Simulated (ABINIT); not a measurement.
Two runs on CdWO4 (P2/c).

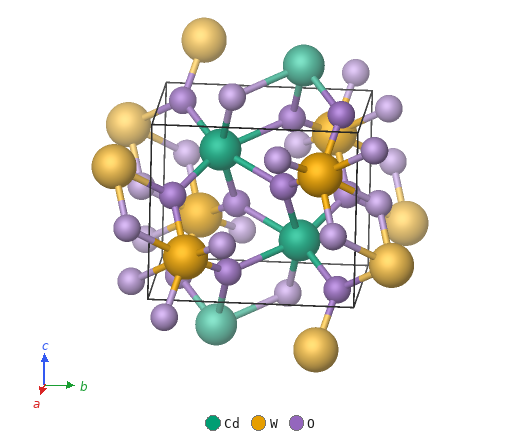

The structure (cadmium teal, tungsten orange, oxygen purple). Some periodic images of atoms are drawn too.

```cif
data_structure
_symmetry_space_group_name_H-M 'P 1'
_symmetry_Int_Tables_number 1
_cell_length_a 5.0400
_cell_length_b 5.8701
_cell_length_c 5.0841
_cell_angle_alpha 90.000
_cell_angle_beta 91.476
_cell_angle_gamma 90.000
_cell_volume 150.36
loop_
_atom_site_label
_atom_site_type_symbol
_atom_site_fract_x
_atom_site_fract_y
_atom_site_fract_z
_atom_site_occupancy
Cd1 Cd 0.50000 0.69729 0.25000 1
Cd2 Cd 0.50000 0.30271 0.75000 1
W3 W 0.00000 0.17855 0.25000 1
W4 W 0.00000 0.82145 0.75000 1
O5 O 0.20180 0.09550 0.95040 1
O6 O 0.79820 0.09550 0.54960 1
O7 O 0.79820 0.90450 0.04960 1
O8 O 0.20180 0.90450 0.45040 1
O9 O 0.24200 0.37030 0.38390 1
O10 O 0.75800 0.37030 0.11610 1
O11 O 0.75800 0.62970 0.61610 1
O12 O 0.24200 0.62970 0.88390 1
```

The cell and positions come from the Crystallography Open Database and are kept as given unless a step says otherwise. Spin-orbit coupling is left out unless a run names it.

The first (ABINIT, G0W0 on LDA, norm-conserving files, 2×2×2 mesh, 139 bands, screening to 89.8 eV, Godby-Needs plasmon pole) moved the gap on the mesh from 3.00 eV to 5.01 eV.

**Question.** What gap does the second give (ABINIT, evGW on LDA, norm-conserving files, 2×2×2 mesh, 139 bands, screening to 89.8 eV, Godby-Needs plasmon pole, carried to self-consistency)?

5.82 eV, that is +0.81 eV from the first. Updating W too weakens the screening and widens the gap further.

The 2×2×2 mesh is coarse for this cell, which bears on the long-range parts of exchange and screening.

In the updated screening the q = 0 part is built from Kohn-Sham bands under a rigid shift, the other q from the quasiparticle levels.

Wall times in the study that this comes from, which may hold more runs than are used here (ABINIT, LDA, CdWO4, 12 atoms, cutoff 47 Ha), all on 4 MPI ranks of Arm Neoverse V1, shared host:

| run | k-mesh | bands | screening cutoff | frequencies | runs | wall time |
| --- | --- | --- | --- | --- | --- | --- |
| SCF | 4×4×4 | – | – | – | 1 | 14 min |
| states at fixed density | 2×2×2 | 151 | – | – | 1 | 5.5 min |
| screening | 2×2×2 | 139 | 3.3 Ha | plasmon pole | 1 | 6 min |
| G0W0 self-energy | 2×2×2 | 139 | 3.3 Ha | plasmon pole | 1 | 21 s |
| screening, one cycle | 2×2×2 | 139 | 3.3 Ha | plasmon pole | 6 | 75 s to 4.4 min each |
| evGW self-energy, one cycle | 2×2×2 | 139 | 3.3 Ha | plasmon pole | 3 | 11 min each |

Each time is that of one step. Some steps read the files of earlier runs, which need not all be listed here.

[Paths, hosts, dates, memory and timing lines, banners, echoed tables and standing remarks are left out of the program output.]

[Logs are printed without paths, hosts, clocks, repeated set-up lines and the standing remarks that a program may print on its own settings, such as how far it seeks lower states.]

[Runs of the session that timed out or met a known fault of the program may be left out.]

[Hosts, paths, dates, database ids (printed as entryN), source tags and the programs' standing remarks are cut or masked in the printed files.]

[G0W0 gaps are taken among the corrected bands and points alone; a level outside them can change the order at an edge.]

[Where the unnamed code stands beside ABINIT at settings called matched, ABINIT's density can come from a denser mesh and the files from another edition; pairs whose starting gaps differed by over 0.03 eV were left out, so agreement reads better than it is.]
